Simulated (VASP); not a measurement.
# Band-edge properties of AlN, part 5 of 5

Aim: the gap of AlN, the masses at its band edges and their response to strain. The start is a computed cell from the Materials Project.

VASP 6.6.1, plane waves and PAW; the level of theory is named at each step.

So far, least gap on mesh and path (eV): step 3 (bands on a dense mesh) 3.19; step 6 (bands on the mesh of the strain series) 3.19; step 8 (bands of the strained cell, strain hydrostatic -0.5 %) 3.19; step 10 (bands of the strained cell, strain hydrostatic 0.5 %) 3.18.

### 13. Strained cell, atoms relaxed, strain along x 0.5 %

Level of this step: PBEsol; plane waves and PAW (Al, N) (VASP).

INCAR

```
SYSTEM = AlN
PREC = Accurate
ENCUT = 520
EDIFF = 1E-06
NELM = 100
ISMEAR = 0
SIGMA = 0.02
LREAL = .FALSE.
ALGO = Normal
GGA = PS
NBANDS = 10
LORBIT = 11
LWAVE = .FALSE.
LCHARG = .FALSE.
KPAR = 4
IBRION = 2
NSW = 30
ISIF = 2
EDIFFG = -0.003
```

POSCAR

```
AlN
1.0
    0.0000000000      2.1839940000      2.1839940000
    2.1949139700      0.0000000000      2.1839940000
    2.1949139700      2.1839940000      0.0000000000
Al N
1 1
Direct
    0.0000000000      0.0000000000      0.0000000000
    0.7500000000      0.7500000000      0.7500000000
```

KPOINTS

```
Automatic mesh
0
Gamma
10 10 10
0 0 0
```

The projector-augmented-wave data sets are Al and N (PBE family, release 64).

On the command line:

```console
$ mpirun -np 4 vasp_std
```

Log:

```text
[... set-up lines as in an earlier step ...]
 entering main loop
       N       E                     dE             d eps       ncg     rms          rms(c)
DAV:   1     0.922676603210E+01    0.92268E+01   -0.38820E+03  2104   0.660E+02
DAV:   2    -0.169880018736E+02   -0.26215E+02   -0.25084E+02  2486   0.139E+02
DAV:   3    -0.178297729741E+02   -0.84177E+00   -0.84079E+00  2396   0.245E+01
DAV:   4    -0.178338577592E+02   -0.40848E-02   -0.40846E-02  2314   0.184E+00
[...]
DAV:   9    -0.156111577900E+02    0.74595E-03   -0.20344E-03  2318   0.301E-01    0.220E-01
DAV:  10    -0.156111840096E+02   -0.26220E-04   -0.18876E-04  2244   0.978E-02    0.225E-02
DAV:  11    -0.156111840791E+02   -0.69428E-07   -0.10010E-06  2226   0.994E-03
   1 F= -.15611184E+02 E0= -.15611184E+02  d E =-.156112E+02
[...]
reached required accuracy - stopping structural energy minimisation
```

It took 3.4 s on 4 MPI ranks of AMD EPYC 9R45, shared host; peak memory 0.47 GiB; 10 s of CPU time.

OUTCAR, selected parts (step 13):

```text
  Total       -0.0174053      0.0680942      0.0680942      0.0000000      0.0000000     -0.0000000
  in kB       -1.3318047      5.2103888      5.2103888      0.0000000      0.0000000     -0.0000000
  external PRESSURE =       3.0296577 kB  Pullay stress =       0.0000000 kB

 POSITION                                       TOTAL-FORCE (eV/Angst)
 -----------------------------------------------------------------------------------
      0.00000      0.00000      0.00000         0.000000      0.000000      0.000000
      3.29237      3.27599      3.27599        -0.000000     -0.000000     -0.000000
 -----------------------------------------------------------------------------------
    total drift:                               -0.000000     -0.000000     -0.000000

  FREE ENERGIE OF THE ION-ELECTRON SYSTEM (eV)
  ---------------------------------------------------
  free  energy   TOTEN  =       -15.6111840791 eV

  energy  without entropy=      -15.6111840791  energy(sigma->0) =      -15.61118408

[... 2 parts as in an earlier step ...]

[... 2 further parts left out ...]
[key lines of the parts left out:]
E-fermi :   5.9976
```

The forces vanish from the start, and no atom moves.

### 14. Bands of the strained cell, strain along x 0.5 %

INCAR: that of step 13 with these lines changed.

```diff
@@ -10,3 +10,3 @@
 GGA = PS
-NBANDS = 10
+NBANDS = 16
 LORBIT = 11
@@ -15,5 +15,2 @@
 KPAR = 4
-IBRION = 2
-NSW = 30
 ISIF = 2
-EDIFFG = -0.003
```

POSCAR is that of step 13.

KPOINTS is that of step 13.

KPOINTS_OPT

```
Line mode
16
Line-mode
Reciprocal
  0.00000000   0.00000000   0.00000000 GAMMA
  0.50000000   0.00000000   0.50000000 X

  0.50000000   0.00000000   0.50000000 X
  0.25248137  -0.24751863   0.50000000 Y

  0.25248137  -0.24751863   0.50000000 Y
  0.00000000  -0.37375931   0.37375931 S

  0.00000000  -0.37375931   0.37375931 S
  0.00000000   0.00000000   0.00000000 GAMMA

  0.00000000   0.00000000   0.00000000 GAMMA
  0.00000000   0.50000000   0.50000000 Z

  0.00000000   0.50000000   0.50000000 Z
  0.00000000   0.37375931   0.62624069 S1

  0.00000000   0.37375931   0.62624069 S1
  0.00000000   0.00000000   0.50000000 N

  0.00000000   0.00000000   0.50000000 N
  0.50000000   0.25000000   0.75000000 P

  0.50000000   0.25000000   0.75000000 P
  0.25248137   0.50000000   0.75248137 Y1

  0.25248137   0.50000000   0.75248137 Y1
  0.00000000   0.50000000   0.50000000 Z

  0.50000000   0.00000000   0.50000000 X
  0.50000000   0.25000000   0.75000000 P
```

On the command line:

```console
$ mpirun -np 4 vasp_std
```

Log:

```text
[... set-up lines as in an earlier step ...]
 entering main loop
       N       E                     dE             d eps       ncg     rms          rms(c)
DAV:   1     0.108821557109E+02    0.10882E+02   -0.34836E+03  3280   0.415E+02
DAV:   2    -0.170873352130E+02   -0.27969E+02   -0.27008E+02  4376   0.114E+02
DAV:   3    -0.178297313679E+02   -0.74240E+00   -0.74191E+00  4168   0.160E+01
DAV:   4    -0.178338599887E+02   -0.41286E-02   -0.41285E-02  4368   0.131E+00
[...]
DAV:  10    -0.156111807307E+02    0.28812E-04   -0.50991E-04  4032   0.129E-01    0.634E-02
DAV:  11    -0.156111844836E+02   -0.37529E-05   -0.33899E-05  4560   0.262E-02    0.218E-02
DAV:  12    -0.156111842864E+02    0.19723E-06   -0.10859E-06  2784   0.791E-03
   1 F= -.15611184E+02 E0= -.15611184E+02  d E =-.949386E-28
 Start KPOINTS_OPT (optional k-point list driver)
k-point batch [1-102\176]
       N       E                     dE             ncg
DAV:   1     0.327475159123E+04   -0.27112E+05     3264
DAV:   2     0.740900362381E+03   -0.25339E+04     4456
DAV:   3     0.674031428846E+03   -0.66869E+02     4288
DAV:   4     0.673632305945E+03   -0.39912E+00     4176
DAV:   5     0.673627290923E+03   -0.50150E-02     4320
DAV:   6     0.673627216998E+03   -0.73925E-04     4200
DAV:   7     0.673627215954E+03   -0.10437E-05     3720
DAV:   8     0.673627215870E+03   -0.83978E-07     3400
k-point batch [103-176\176]
       N       E                     dE             ncg
DAV:   1     0.128300208808E+05   -0.25826E+05     2368
DAV:   2     0.110528195935E+05   -0.17772E+04     3336
DAV:   3     0.110082320971E+05   -0.44587E+02     3120
DAV:   4     0.110079413242E+05   -0.29077E+00     3152
DAV:   5     0.110079377044E+05   -0.36198E-02     3096
DAV:   6     0.110079376523E+05   -0.52096E-04     3112
DAV:   7     0.110079376516E+05   -0.73600E-06     2720
```

The job ended after 10 s (4 MPI ranks; peak memory 0.57 GiB).

OUTCAR, selected parts (step 14):

```text
  Total       -0.0185064      0.0669873      0.0669873      0.0000000      0.0000000     -0.0000000
  in kB       -1.4160602      5.1256957      5.1256957      0.0000000      0.0000000     -0.0000000
  external PRESSURE =       2.9451104 kB  Pullay stress =       0.0000000 kB

 POSITION                                       TOTAL-FORCE (eV/Angst)
 -----------------------------------------------------------------------------------
      0.00000      0.00000      0.00000        -0.000000     -0.000000     -0.000000
      3.29237      3.27599      3.27599         0.000000      0.000000      0.000000
 -----------------------------------------------------------------------------------
    total drift:                               -0.000000     -0.000000     -0.000000

  FREE ENERGIE OF THE ION-ELECTRON SYSTEM (eV)
  ---------------------------------------------------
  free  energy   TOTEN  =       -15.6111842864 eV

  energy  without entropy=      -15.6111842864  energy(sigma->0) =      -15.61118429

[... 2 parts as in an earlier step ...]

[... 1 further part left out ...]
[key lines of the parts left out:]
E-fermi :   5.9850
```

Within 0.02 Å the cell has space group F-43m; at a tight tolerance a small distortion makes it I-4m2.

The electronic bands at the labelled points (eV, zero at the valence-band top; v1 is the highest filled band, c1 the lowest empty one):

```
    point     v3     v2     v1    c1     c2
        Γ  -0.02   0.00   0.00  4.08  12.41
        X  -4.92  -1.81  -1.80  3.17   8.42
        Y  -3.81  -3.48  -2.73  5.94  11.23
        S  -4.30  -3.69  -1.35  5.08  10.00
        Γ  -0.02   0.00   0.00  4.08  12.41
        Z  -4.97  -1.76  -1.76  3.19   8.50
       S1  -4.30  -3.69  -1.35  5.08  10.00
        N  -5.90  -0.51  -0.47  7.23   9.72
        P  -3.80  -3.47  -2.73  5.89  11.22
       Y1  -3.81  -3.48  -2.73  5.94  11.23
        Z  -4.97  -1.76  -1.76  3.19   8.50
jump to X  -4.92  -1.81  -1.80  3.17   8.42
        P  -3.80  -3.47  -2.73  5.89  11.22
```

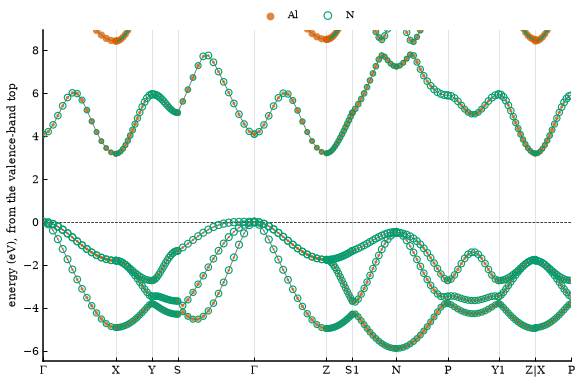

Electronic bands along the path; dots are coloured as in the legend, and their area grows with the weight.

Between step 6 and this run (strain along x 0.5 %) the value for the least gap on mesh and path moves from 3.19 eV to 3.17 eV.

### 15. Deformation of the gap

This step: gap under strain, PBEsol; plane waves and PAW (VASP 6.6.1).

The slopes are differences of the gaps above.

Derived from the runs above.

Linear strain along the axis, or along all three; slopes differ where strain splits an edge or moves it to another point. Gap under strain:

```
     strain  gap at -0.5 % (eV)  gap unstrained (eV)  gap at +0.5 % (eV)  slope under compression (eV per unit strain)  slope under tension (eV per unit strain)
hydrostatic               3.193                3.187                3.18                                         -1.34                                     -1.42
    along x                3.16                3.187                3.17                                          5.36                                     -3.42
```

### 16. Orbitals for bands with HSE06

This step: PBE; plane waves and PAW (Al, N) (VASP 6.6.1).

The hybrid starts from PBE orbitals, which saves many expensive cycles.

INCAR

```
SYSTEM = AlN
PREC = Accurate
ENCUT = 520
EDIFF = 1E-05
NELM = 100
ISMEAR = 0
SIGMA = 0.02
LREAL = .FALSE.
ALGO = Normal
GGA = PE
NBANDS = 10
LORBIT = 11
LWAVE = .TRUE.
LCHARG = .FALSE.
KPAR = 4
```

POSCAR

```
AlN
1.0
    0.0000000000      2.1839940000      2.1839940000
    2.1839940000      0.0000000000      2.1839940000
    2.1839940000      2.1839940000      0.0000000000
Al N
1 1
Direct
    0.0000000000      0.0000000000      0.0000000000
    0.7500000000      0.7500000000      0.7500000000
```

KPOINTS

```
Automatic mesh
0
Gamma
6 6 6
0 0 0
```

On the command line:

```console
$ mpirun -np 4 vasp_std
```

Log:

```text
[banner, memory and clock lines left out]
running    4 mpi-ranks, on    1 nodes
 distrk:  each k-point on    1 cores,    4 groups
 distr:  one band on    1 cores,    1 groups

 POSCAR found type information on POSCAR AlN
 POSCAR found :  2 types and       2 ions
 LDA part: xc-table for (Slater+PW92), standard interpolation
 POSCAR, INCAR and KPOINTS ok, starting setup
 FFT: planning ... GRIDC
 FFT: planning ... GRID_SOFT
 FFT: planning ... GRID
 WAVECAR not read
 entering main loop
       N       E                     dE             d eps       ncg     rms          rms(c)
DAV:   1     0.125011010065E+02    0.12501E+02   -0.40182E+03   328   0.673E+02
DAV:   2    -0.161897907786E+02   -0.28691E+02   -0.27657E+02   404   0.144E+02
DAV:   3    -0.172149575181E+02   -0.10252E+01   -0.10240E+01   374   0.270E+01
DAV:   4    -0.172206633968E+02   -0.57059E-02   -0.57057E-02   374   0.222E+00
DAV:   5    -0.172207303191E+02   -0.66922E-04   -0.66922E-04   358   0.226E-01    0.863E+00
DAV:   6    -0.148510845317E+02    0.23696E+01   -0.12301E+01   352   0.190E+01    0.287E+00
DAV:   7    -0.148449191597E+02    0.61654E-02   -0.14554E-01   348   0.326E+00    0.204E+00
DAV:   8    -0.148394399332E+02    0.54792E-02   -0.23911E-02   328   0.165E+00    0.515E-01
DAV:   9    -0.148385391797E+02    0.90075E-03   -0.24290E-03   366   0.323E-01    0.223E-01
DAV:  10    -0.148386080747E+02   -0.68895E-04   -0.36797E-04   356   0.131E-01    0.161E-02
DAV:  11    -0.148386141981E+02   -0.61233E-05   -0.11008E-05   324   0.250E-02
   1 F= -.14838614E+02 E0= -.14838614E+02  d E =-.458419E-47
 writing wavefunctions
```

The job ended after 1.4 s (4 MPI ranks; peak memory 0.4 GiB; 3.2 s of CPU time).

From OUTCAR (step 16):

```text
   k-points           NKPTS =     16   k-points in BZ     NKDIM =     16   number of bands    NBANDS=     10

   NELECT =       8.0000    total number of electrons

 E-fermi :   6.1724

 k-point     1 :       0.0000    0.0000    0.0000
  band No.  band energies     occupation
      1      -9.0092      2.00000
      2       5.9721      2.00000
      3       5.9721      2.00000
      4       5.9721      2.00000
      5      10.1670      0.00000
      6      18.5305      0.00000
      7      18.5305      0.00000
      8      18.5305      0.00000
      9      23.6590      0.00000
    ...

  Total        0.5947769      0.5947769      0.5947769     -0.0000000      0.0000000     -0.0000000
  in kB       45.7383373     45.7383373     45.7383373     -0.0000000      0.0000000     -0.0000000
  external PRESSURE =      45.7383373 kB  Pullay stress =       0.0000000 kB

  FREE ENERGIE OF THE ION-ELECTRON SYSTEM (eV)
  ---------------------------------------------------
  free  energy   TOTEN  =       -14.8386141981 eV

  energy  without entropy=      -14.8386141981  energy(sigma->0) =      -14.83861420

[... 7 parts as in an earlier step ...]

[... 10 further parts left out ...]
```

A gap read on the k-mesh alone can miss the band edges.

This step gave:

```
SCF cycles                     : 11
bands                          : 10
irreducible k-points           : 16
symmetry operations            : 24
free energy (TOTEN)            : -14.84 eV
Fermi energy                   : 6.172 eV
pressure                       : 4.574 GPa
valence top at k               : 0, 0, 0
gap on the k-mesh              : 3.316 eV
least direct gap on the k-mesh : 4.195 eV
```

At this level the gap is 3.32 eV on the k-mesh of the self-consistent run, which can miss the band edges.

### 17. Bands with HSE06

This step: HSE06; plane waves and PAW (Al, N) (VASP 6.6.1).

A quarter of screened exact exchange corrects much of the semilocal gap error; its cost forces a coarser mesh.

INCAR

```
SYSTEM = AlN
PREC = Accurate
ENCUT = 520
EDIFF = 1E-06
NELM = 100
ISMEAR = 0
SIGMA = 0.02
LREAL = .FALSE.
ALGO = Normal
LHFCALC = .TRUE.
AEXX = 0.25
GGA = PE
HFSCREEN = 0.2
LASPH = .TRUE.
NBANDS = 10
PRECFOCK = Fast
LORBIT = 11
LWAVE = .FALSE.
LCHARG = .FALSE.
KPAR = 4
ISIF = 2
```

POSCAR is that of step 16.

KPOINTS is that of step 16.

KPOINTS_OPT

```
Line mode
8
Line-mode
Reciprocal
  0.00000000   0.00000000   0.00000000 GAMMA
  0.50000000   0.00000000   0.50000000 X

  0.50000000   0.00000000   0.50000000 X
  0.50000000   0.25000000   0.75000000 W

  0.50000000   0.25000000   0.75000000 W
  0.37500000   0.37500000   0.75000000 K

  0.37500000   0.37500000   0.75000000 K
  0.00000000   0.00000000   0.00000000 GAMMA

  0.00000000   0.00000000   0.00000000 GAMMA
  0.50000000   0.50000000   0.50000000 L

  0.50000000   0.50000000   0.50000000 L
  0.62500000   0.25000000   0.62500000 U

  0.62500000   0.25000000   0.62500000 U
  0.50000000   0.25000000   0.75000000 W

  0.50000000   0.25000000   0.75000000 W
  0.50000000   0.50000000   0.50000000 L

  0.50000000   0.50000000   0.50000000 L
  0.37500000   0.37500000   0.75000000 K

  0.62500000   0.25000000   0.62500000 U
  0.50000000   0.00000000   0.50000000 X
```

The WAVECAR or CHGCAR of an earlier step is read.

On the command line:

```console
$ mpirun -np 4 vasp_std
```

Log:

```text
[banner, memory and clock lines left out]
running    4 mpi-ranks, on    1 nodes
 distrk:  each k-point on    1 cores,    4 groups
 distr:  one band on    1 cores,    1 groups

 POSCAR found type information on POSCAR AlN
 POSCAR found :  2 types and       2 ions
 LDA part: xc-table for (Slater+PW92), standard interpolation
 found WAVECAR, reading the header
 POSCAR, INCAR and KPOINTS ok, starting setup
 FFT: planning ... GRIDC
 FFT: planning ... GRID_SOFT
 FFT: planning ... GRID
 reading WAVECAR
 the WAVECAR file was read successfully
 initial charge from wavefunction
 entering main loop
       N       E                     dE             d eps       ncg     rms          rms(c)
DAV:   1    -0.174259660986E+02   -0.17426E+02   -0.56233E-01   366   0.474E+00    0.885E+00
DAV:   2    -0.174288780167E+02   -0.29119E-02   -0.79144E-03   342   0.784E-01    0.573E+00
DAV:   3    -0.174282895434E+02    0.58847E-03   -0.19416E-04   352   0.121E-01    0.357E+00
DAV:   4    -0.174280675226E+02    0.22202E-03   -0.52761E-05   384   0.565E-02    0.210E+00
DAV:   5    -0.174279938835E+02    0.73639E-04   -0.19132E-05   438   0.348E-02    0.121E+00
DAV:   6    -0.174279682681E+02    0.25615E-04   -0.64255E-06   392   0.223E-02    0.702E-01
DAV:   7    -0.174279606133E+02    0.76548E-05   -0.20912E-06   320   0.129E-02    0.407E-01
DAV:   8    -0.174279577138E+02    0.28995E-05   -0.73958E-07   172   0.773E-03    0.238E-01
DAV:   9    -0.174279570662E+02    0.64757E-06   -0.36687E-07   174   0.552E-03
   1 F= -.17427957E+02 E0= -.17427957E+02  d E =-.379297E-39
 Start KPOINTS_OPT (optional k-point list driver)
k-point batch [1-16\80]
       N       E                     dE             ncg
DAV:   1     0.411954344556E+03   -0.41369E+04      320
DAV:   2    -0.321352301627E+02   -0.44409E+03      410
DAV:   3    -0.542272989824E+02   -0.22092E+02      366
DAV:   4    -0.544817922455E+02   -0.25449E+00      390
DAV:   5    -0.544843453722E+02   -0.25531E-02      390
DAV:   6    -0.544843921193E+02   -0.46747E-04      444
DAV:   7    -0.544843925494E+02   -0.43012E-06      300
[...]
k-point batch [65-80\80]
       N       E                     dE             ncg
DAV:   1     0.315620404137E+03   -0.51172E+04      320
DAV:   2    -0.758104710067E+02   -0.39143E+03      424
DAV:   3    -0.924180535097E+02   -0.16608E+02      368
DAV:   4    -0.926276642497E+02   -0.20961E+00      388
DAV:   5    -0.926301341002E+02   -0.24699E-02      380
DAV:   6    -0.926301974153E+02   -0.63315E-04      428
DAV:   7    -0.926301982167E+02   -0.80141E-06      326
```

Wall time 2.3 min (4 MPI ranks); peak memory 0.91 GiB; 8.1 min of CPU time.

From OUTCAR (step 17):

```text
   k-points           NKPTS =     16   k-points in BZ     NKDIM =    216   number of bands    NBANDS=     10

   NELECT =       8.0000    total number of electrons

  exchange ACFDT corr.  =         0.00000000  see jH, gK, PRB 81, 115126

 E-fermi :   5.2135

 k-point     1 :       0.0000    0.0000    0.0000
  band No.  band energies     occupation
      1     -11.4483      2.00000
      2       5.0324      2.00000
      3       5.0324      2.00000
      4       5.0324      2.00000
      5      10.6057      0.00000
      6      19.2975      0.00000
      7      19.2975      0.00000
      8      19.2975      0.00000
      9      24.6545      0.00000
    ...

  Total       -0.0740303     -0.0740303     -0.0740303     -0.0000000      0.0000000     -0.0000000
  in kB       -5.6929316     -5.6929316     -5.6929316     -0.0000000      0.0000000     -0.0000000
  external PRESSURE =      -5.6929316 kB  Pullay stress =       0.0000000 kB

 POSITION                                       TOTAL-FORCE (eV/Angst)
 -----------------------------------------------------------------------------------
      0.00000      0.00000      0.00000        -0.000000     -0.000000      0.000000
      3.27599      3.27599      3.27599         0.000000      0.000000     -0.000000
 -----------------------------------------------------------------------------------
    total drift:                               -0.000002     -0.000000     -0.000000

  FREE ENERGIE OF THE ION-ELECTRON SYSTEM (eV)
  ---------------------------------------------------
  free  energy   TOTEN  =       -17.4279570662 eV

  energy  without entropy=      -17.4279570662  energy(sigma->0) =      -17.42795707

[... 7 parts as in an earlier step ...]

[... 9 further parts left out ...]
```

Numbers from this step:

- SCF cycles: 9
- free energy (TOTEN): -17.43 eV
- Fermi energy: 5.213 eV
- pressure: -0.5693 GPa
- least gap on mesh and path: 4.575 eV
- least direct gap on mesh and path: 5.573 eV

Electronic bands along the path, in eV, zero at the valence-band top; v1 is the highest filled band, c1 the lowest empty one:

```
    point     v3     v2     v1    c1     c2
        Γ   0.00   0.00   0.00  5.57  14.27
        X  -5.34  -1.95  -1.95  4.58  10.10
        W  -4.12  -3.74  -2.88  7.47  13.13
        K  -4.63  -3.92  -1.51  6.53  11.77
        Γ   0.00   0.00   0.00  5.57  14.27
        L  -6.35  -0.53  -0.53  8.90  11.67
        U  -4.63  -3.92  -1.51  6.53  11.77
        W  -4.12  -3.74  -2.88  7.47  13.13
        L  -6.35  -0.53  -0.53  8.90  11.67
        K  -4.63  -3.92  -1.51  6.53  11.77
jump to U  -4.63  -3.92  -1.51  6.53  11.77
        X  -5.34  -1.95  -1.95  4.58  10.10
```

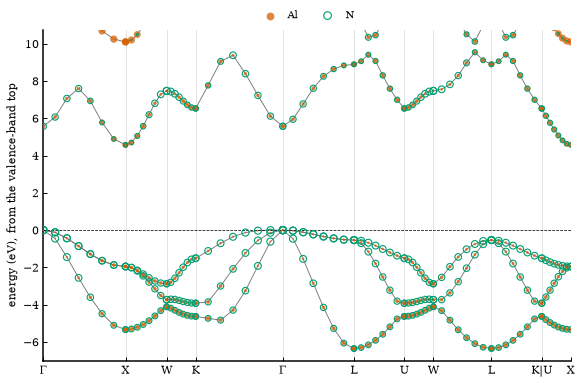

Electronic bands along the path; dots are coloured as in the legend, and their area grows with the weight.

The path shows an indirect gap of 4.58 eV (valence top at Γ, conduction bottom at X). The least direct gap is 5.57 eV.

### 18. Outcome

| Property | Result |
| --- | --- |
| gap, PBEsol | 3.19 eV |
| gap, HSE06 without spin-orbit coupling | 4.58 eV |
| electron masses, over edge bands and x, y, z | 0.32 to 0.52 electron masses |
| hole masses, over edge bands and x, y, z | 0.31 to 1.4 electron masses |
| mean electronic dielectric constant | 4.62 |

What this shows: In this F-43m structure, which need not be the stable phase, the PBEsol gap is 3.19 eV and indirect; the smallest direct gap is 4.13 eV. HSE06, on a coarser mesh, gives 4.58 eV, 1.39 eV more. The two step lengths give masses within 2 % of each other, so the edges are near parabolic along x, y and z; other directions were not tested. The valence top is degenerate by symmetry; spin-orbit coupling, left out here, would split off part of it and change the hole masses, little for light elements. The strain series leaves spin-orbit coupling out, which changes how the degenerate top splits under uniaxial strain, so those slopes would differ with it. Stretching all axes by 0.5 % moves the gap by -7 meV. Where a small direct gap sets a mass, a semilocal functional that makes the gap too small makes the mass too light; phonons, excitons and temperature are left out.

[Lines on the potential files, build, host, timing and source positions are cut from VASP's logs without a mark.]

[Logs are printed without paths, hosts, clocks, repeated set-up lines and the standing remarks that a program may print on its own settings, such as how far it seeks lower states.]

[Hosts, paths, dates, database ids (printed as entryN), source tags and the programs' standing remarks are cut or masked in the printed files.]

[In band tables of VASP the shares of atoms and orbitals are scaled to a sum of 1 inside the atoms' spheres.]
